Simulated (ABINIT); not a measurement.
**Elastic calculation of Te (part 1 of 2)**

Te (R-3m, 1 atom in the cell), computed with Kohn-Sham DFT of a periodic cell, PBEsol, PseudoDojo NC SR PBEsol v0.4.1 standard, no spin polarisation (ABINIT 10.8.3).

The structure derives from a Materials Project entry.

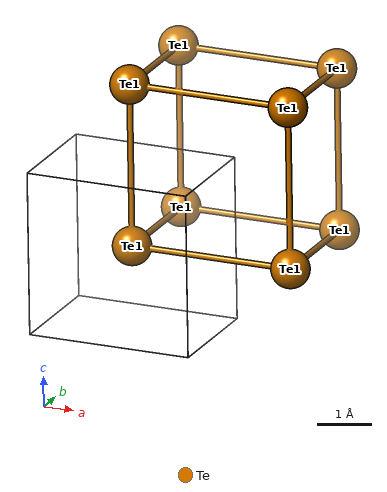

The input geometry (ball-and-stick view of the cell of the calculation, repeated 2 × 2 × 2, seen slightly off an axis; atoms are numbered from 1 in the order of the input). An atom can appear more than once, as a periodic image. Near neighbours in the periodic cell (some may lie outside the picture): Te has 6 Te at 3.15 Å.

### Input
```
# Datasets
ndtset 2

# Pseudopotentials
pp_dirpath "./"
pseudos "Te.upf"

# Structure
acell 3.1479927652 3.1479927652 3.1479927665 Angstrom
rprim
     0.7255836815     0.4189159342     0.5459283481
    -0.7255836815     0.4189159342     0.5459283481
     0.0000000000    -0.8378318680     0.5459283478
ntypat 1
znucl 52
natom 1
typat 1
chkprim 0
chksymtnons 0
tolsym 1.0e-6
xred
            1/2            1/2            1/2

# Plane-wave basis
ecut 40.0
ecutsm 0.5

# k points
ngkpt 8 8 8
nshiftk 1
shiftk 0.0 0.0 0.0

# Exchange and correlation
ixc -116133

# Bands and occupations
nband 16
occopt 3
tsmear 0.05 eV

# SCF cycle
nstep 80

# Output
prteig 0
prtebands 0
prtwf 0
prtden 0
prtpot 0

# Dataset 1: ground state
kptopt1 1
tolvrs1 1.0e-15
prtwf1 1
tolwfr1 1.0e-14
nbdbuf1 4
nline1 6

# Dataset 2: response at q = 0 to atomic displacements, strain
rfphon2 1
rfstrs2 3
rfatpol2 1 1
rfdir2 1 1 1
getwfk2 1
kptopt2 2
nqpt2 1
qpt2 0.0 0.0 0.0
tolvrs2 1.0e-10
```

### File mrgddb.in
```
merged_DDB
Te
2
runo_DS1_DDB
runo_DS2_DDB
```

### File anaddb.abi
```
ddb_filepath "merged_DDB"
output_file "anaddb.abo"
outdata_prefix "ana"
asr 1
chneut 0
dipdip 0
dieflag 0
enunit 0
elaflag 5
instrflag 1
eivec 1
nph1l 1
qph1l 0.0 0.0 0.0 1.0
```

Hardware: 4 threads of Arm Neoverse V1, 24 GiB of memory available, shared host.

Launch command:
```bash
mpirun --bind-to none -np 4 abinit run.abi > log 2>&1
mrgddb < mrgddb.in > mrgddb.log 2>&1
anaddb anaddb.abi > anaddb.log 2>&1
```

### What the program printed
```
.Version 10.8.3 of ABINIT
 DATASET    1 : space group R-3 m (#166); Bravais hR (rhombohedral)
================================================================================
 Values of the parameters that define the memory need for DATASET  1.
     intxc =       0    ionmov =       0      iscf =       7    lmnmax =       6
     lnmax =       6     mgfft =      36  mpssoang =       3    mqgrid =    3001
     natom =       1  nloc_mem =       1    nspden =       1   nspinor =       1
    nsppol =       1      nsym =      12    n1xccc =    2501    ntypat =       1
    occopt =       3   xclevel =       2
       mpw =        2553          nfft =       46656          nkpt =          65
================================================================================
================================================================================

 DATASET    2 : space group R-3 m (#166); Bravais hR (rhombohedral)
================================================================================
 Values of the parameters that define the memory need for DATASET  2 (RF).
     intxc =       0      iscf =       7    lmnmax =       6     lnmax =       6
     mgfft =      36  mpssoang =       3    mqgrid =    3001     natom =       1
  nloc_mem =       1    nspden =       1   nspinor =       1    nsppol =       1
      nsym =      12    n1xccc =    2501    ntypat =       1    occopt =       3
   xclevel =       2
      nfft =       46656          nkpt =         260
================================================================================
================================================================================

--------------------------------------------------------------------------------
------------- Echo of variables that govern the present computation ------------
--------------------------------------------------------------------------------
 -outvars: echo values of preprocessed input variables --------
            acell      5.9488441726E+00  5.9488441726E+00  5.9488441750E+00 Bohr
              amu      1.27600000E+02
          chkprim           0
      chksymtnons           0
             ecut      4.00000000E+01 Hartree
           ecutsm      5.00000000E-01 Hartree
           getwfk1          0
           getwfk2          1
                       outvar_i_n : Printing only first  50 k-points.
              ixc     -116133
           jdtset        1    2
                       outvar_i_n : Printing only first  50 k-points.
           kptopt1          1
           kptopt2          2
         kptrlatt        8    0    0      0    8    0      0    0    8
          kptrlen      4.75907534E+01
            natom           1
            nband1         16
            nband2         16
           nbdbuf1          4
           nbdbuf2          2
           ndtset           2
            ngfft          36      36      36
             nkpt1         65
             nkpt2        260
            nline1          6
            nline2          4
             nqpt1          0
             nqpt2          1
            nstep          80
             nsym          12
           ntypat           1
                       prtocc : prtvol=0, do not print more k-points.
                       prtocc : prtvol=0, do not print more k-points.
           occopt           3
        optdriver1          0
        optdriver2          1
           prtden           0
        prtebands           0
           prteig           0
            prtwf1          1
            prtwf2          0
           rfphon1          0
           rfphon2          1
           rfstrs1          0
           rfstrs2          3
            rprim      7.2558368150E-01  4.1891593420E-01  5.4592834810E-01
                      -7.2558368150E-01  4.1891593420E-01  5.4592834810E-01
                       0.0000000000E+00 -8.3783186800E-01  5.4592834780E-01
          spgroup         166
           tolsym      1.00000000E-06
           tolvrs1     1.00000000E-15
           tolvrs2     1.00000000E-10
           tolwfr1     1.00000000E-14
           tolwfr2     0.00000000E+00
           tsmear      1.83746611E-03 Hartree
            typat      1
                       outvars : Printing only first  50 k-points.
           xangst      1.8587724441E-17  8.5008173424E-11  2.5778677351E+00
            xcart      3.5125708498E-17  1.6064216624E-10  4.8714640081E+00
             xred      5.0000000000E-01  5.0000000000E-01  5.0000000000E-01
            znucl       52.00000

================================================================================

 chkinp: Checking input parameters for consistency, jdtset=   1.

 chkinp: Checking input parameters for consistency, jdtset=   2.

================================================================================
== DATASET  1 ==================================================================

--- !DatasetInfo
iteration_state: {dtset: 1, }
dimensions: {natom: 1, nkpt: 65, mband: 16, nsppol: 1, nspinor: 1, nspden: 1, mpw: 2553, }
cutoff_energies: {ecut:  40.0, pawecutdg:  -1.0, }
electrons: {nelect:   1.60000000E+01, charge:   0.00000000E+00, occopt:   3.00000000E+00, tsmear:   1.83746611E-03, }
meta: {optdriver: 0, ionmov: 0, optcell: 0, iscf: 7, paral_kgb: 0, }
...

 Real(R)+Recip(G) space primitive vectors, cartesian coordinates (Bohr,Bohr^-1):
 R(1)=  4.3163843  2.4920656  3.2476427  G(1)=  0.1158377  0.0668789  0.1026385
 R(2)= -4.3163843  2.4920656  3.2476427  G(2)= -0.1158377  0.0668789  0.1026385
 R(3)=  0.0000000 -4.9841312  3.2476427  G(3)=  0.0000000 -0.1337578  0.1026385
 Unit cell volume ucvol=  2.0960376E+02 bohr^3
 Angles (23,13,12)=  9.30348499E+01  9.30348499E+01  9.30348499E+01 degrees

 getcut: wavevector=  0.0000  0.0000  0.0000  ngfft=  36  36  36
         ecut(hartree)=     40.000   => boxcut(ratio)=   2.12558

--- Pseudopotential description ------------------------------------------------
- pspini: atom type   1  psp file is ./Te.upf
  52.00000  16.00000  180301                  znucl, zion, pspdat
12 -116133 2 -1 1294                          pspcod,pspxc,lmax,lloc,mmax
     nproj     2     2     2

   5.89228728E+02                                ecore*ucvol(ha*bohr**3)
--------------------------------------------------------------------------------

================================================================================

--- !BeginCycle
iteration_state: {dtset: 1, }
solver: {iscf: 7, nstep: 80, nline: 6, wfoptalg: 0, }
tolerances: {tolwfr: 1.00E-14, tolvrs: 1.00E-15, }
...

     iter   Etot(hartree)      deltaE(h)  residm     vres2
 ETOT  1  -104.66476702762    -1.047E+02 2.518E-02 6.734E-01
 ETOT  2  -104.67840346149    -1.364E-02 6.361E-08 6.182E-02
 ETOT  3  -104.67841535862    -1.190E-05 4.955E-07 1.282E-03
 ETOT  4  -104.67841542309    -6.447E-08 8.708E-09 1.142E-04
 ETOT  5  -104.67841542802    -4.933E-09 1.154E-09 8.668E-06
 ETOT  6  -104.67841542870    -6.761E-10 1.054E-10 1.844E-08
 ETOT  7  -104.67841542870    -4.533E-12 1.505E-13 4.253E-11
 ETOT  8  -104.67841542870     3.126E-13 9.907E-15 8.325E-13
 ETOT  9  -104.67841542870    -1.819E-12 9.444E-15 1.537E-14
 ETOT 10  -104.67841542870     2.743E-12 9.433E-15 1.169E-16

 At SCF step   10  max residual=  9.43E-15 < tolwfr=  1.00E-14 AND vres2   =  1.17E-16 < tolvrs=  1.00E-15 =>converged.

 Cartesian components of stress tensor (hartree/bohr^3)
  sigma(1 1)= -1.97904881E-05  sigma(3 2)= -1.23624976E-12
  sigma(2 2)= -1.97905103E-05  sigma(3 1)=  0.00000000E+00
  sigma(3 3)= -1.64047687E-05  sigma(2 1)=  0.00000000E+00

--- !ResultsGS
iteration_state: {dtset: 1, }
comment   : Summary of ground state results
lattice_vectors:
- [  4.3163843,   2.4920656,   3.2476427, ]
- [ -4.3163843,   2.4920656,   3.2476427, ]
- [  0.0000000,  -4.9841312,   3.2476427, ]
lattice_lengths: [   5.94884,    5.94884,    5.94884, ]
lattice_angles: [ 93.035,  93.035,  93.035, ] # degrees, (23, 13, 12)
lattice_volume:   2.0960376E+02
convergence: {deltae:  2.743E-12, res2:  1.169E-16, residm:  9.433E-15, diffor: null, }
etotal    :  -1.04678415E+02
entropy   :   0.00000000E+00
fermie    :   2.04730280E-01
cartesian_stress_tensor: # hartree/bohr^3
- [ -1.97904881E-05,   0.00000000E+00,   0.00000000E+00, ]
- [  0.00000000E+00,  -1.97905103E-05,  -1.23624976E-12, ]
- [  0.00000000E+00,  -1.23624976E-12,  -1.64047687E-05, ]
pressure_GPa:   5.4905E-01
xred      :
- [  5.0000E-01,   5.0000E-01,   5.0000E-01, Te]
cartesian_forces: # hartree/bohr
- [ -0.00000000E+00,  -0.00000000E+00,  -0.00000000E+00, ]
force_length_stats: {min:   0.00000000E+00, max:   0.00000000E+00, mean:   0.00000000E+00, }
...

 Integrated electronic density in atomic spheres:
 ------------------------------------------------
 Atom  Sphere_radius  Integrated_density
    1        2.00000         11.92411156
================================================================================

 ----iterations are completed or convergence reached----

 Mean square residual over all n,k,spin=   86.002E-17; max=  94.332E-16
 reduced coordinates (array xred) for    1 atoms
       0.500000000000      0.500000000000      0.500000000000
 rms dE/dt=  0.0000E+00; max dE/dt=  0.0000E+00; dE/dt below (all hartree)
    1       0.000000000000      0.000000000000      0.000000000000

 cartesian coordinates (angstrom) at end:
    1      0.00000000000000     0.00000000008501     2.57786773508724

 cartesian forces (hartree/bohr) at end:
    1     -0.00000000000000    -0.00000000000000    -0.00000000000000
 frms,max,avg= 0.0000000E+00 0.0000000E+00   0.000E+00  0.000E+00  0.000E+00 h/b

 cartesian forces (eV/Angstrom) at end:
    1     -0.00000000000000    -0.00000000000000    -0.00000000000000
 frms,max,avg= 0.0000000E+00 0.0000000E+00   0.000E+00  0.000E+00  0.000E+00 e/A
 length scales=  5.948844172567  5.948844172567  5.948844175024 bohr
              =  3.147992765200  3.147992765200  3.147992766500 angstroms
 Fermi (or HOMO) energy (hartree) =   0.20473   Average Vxc (hartree)=  -0.37997
 Eigenvalues (hartree) for nkpt=  65  k points:
 kpt#   1, nband= 16, wtk=  0.00195, kpt=  0.0000  0.0000  0.0000 (reduced coord)
  -1.16917   -1.16917   -1.16672   -1.16672   -1.16618   -0.31013    0.24332    0.25673
   0.25673    0.43059    0.43059    0.44567    0.85514    0.85514    0.87366    0.90498
      occupation numbers for kpt#   1
   2.00000    2.00000    2.00000    2.00000    2.00000    2.00000    0.00000    0.00000
   0.00000    0.00000    0.00000    0.00000    0.00000    0.00000    0.00000    0.00000
 prteigrs : prtvol=0 or 1, do not print more k-points.

--- !EnergyTerms
iteration_state     : {dtset: 1, }
comment             : Components of total free energy in Hartree
kinetic             :  5.69264932614823E+01
hartree             :  2.52048646305428E+01
xc                  : -2.43808160418558E+01
Ewald energy        : -6.11700010974400E+01
psp_core            :  2.81115537836844E+00
local_psp           : -7.44291279275270E+01
non_local_psp       : -2.96408090444051E+01
internal            : -1.04678240840834E+02
'-kT*entropy'       : -1.74587867698262E-04
total_energy        : -1.04678415428702E+02
total_energy_eV     : -2.84844479384767E+03
band_energy         : -1.17377187690999E+01
...

 Cartesian components of stress tensor (hartree/bohr^3)
  sigma(1 1)= -1.97904881E-05  sigma(3 2)= -1.23624976E-12
  sigma(2 2)= -1.97905103E-05  sigma(3 1)=  0.00000000E+00
  sigma(3 3)= -1.64047687E-05  sigma(2 1)=  0.00000000E+00

-Cartesian components of stress tensor (GPa)         [Pressure=  5.4905E-01 GPa]
- sigma(1 1)= -5.82256261E-01  sigma(3 2)= -3.63717235E-08
- sigma(2 2)= -5.82256917E-01  sigma(3 1)=  0.00000000E+00
- sigma(3 3)= -4.82644958E-01  sigma(2 1)=  0.00000000E+00

================================================================================
== DATASET  2 ==================================================================

--- !DatasetInfo
iteration_state: {dtset: 2, }
dimensions: {natom: 1, nkpt: 260, mband: 16, nsppol: 1, nspinor: 1, nspden: 1, mpw: 2553, }
cutoff_energies: {ecut:  40.0, pawecutdg:  -1.0, }
electrons: {nelect:   1.60000000E+01, charge:   0.00000000E+00, occopt:   3.00000000E+00, tsmear:   1.83746611E-03, }
meta: {optdriver: 1, rfphon: 1, rfstrs: 3, }
...

 mkfilename : getwfk/=0, take file _WFK from output of DATASET   1.

 Real(R)+Recip(G) space primitive vectors, cartesian coordinates (Bohr,Bohr^-1):
 R(1)=  4.3163843  2.4920656  3.2476427  G(1)=  0.1158377  0.0668789  0.1026385
 R(2)= -4.3163843  2.4920656  3.2476427  G(2)= -0.1158377  0.0668789  0.1026385
 R(3)=  0.0000000 -4.9841312  3.2476427  G(3)=  0.0000000 -0.1337578  0.1026385
 Unit cell volume ucvol=  2.0960376E+02 bohr^3
 Angles (23,13,12)=  9.30348499E+01  9.30348499E+01  9.30348499E+01 degrees
 setup1 : take into account q-point for computing boxcut.

 getcut: wavevector=  0.0000  0.0000  0.0000  ngfft=  36  36  36
         ecut(hartree)=     40.000   => boxcut(ratio)=   2.12558
--------------------------------------------------------------------------------

 symkchk : k-point set has full space-group symmetry.

 ==>  initialize data related to q vector <==

 The list of irreducible perturbations for this q vector is:
    1)    idir= 1    ipert=   1
    2)    idir= 1    ipert=   4
    3)    idir= 2    ipert=   4
    4)    idir= 3    ipert=   4
    5)    idir= 1    ipert=   5
    6)    idir= 2    ipert=   5
    7)    idir= 3    ipert=   5

================================================================================
```
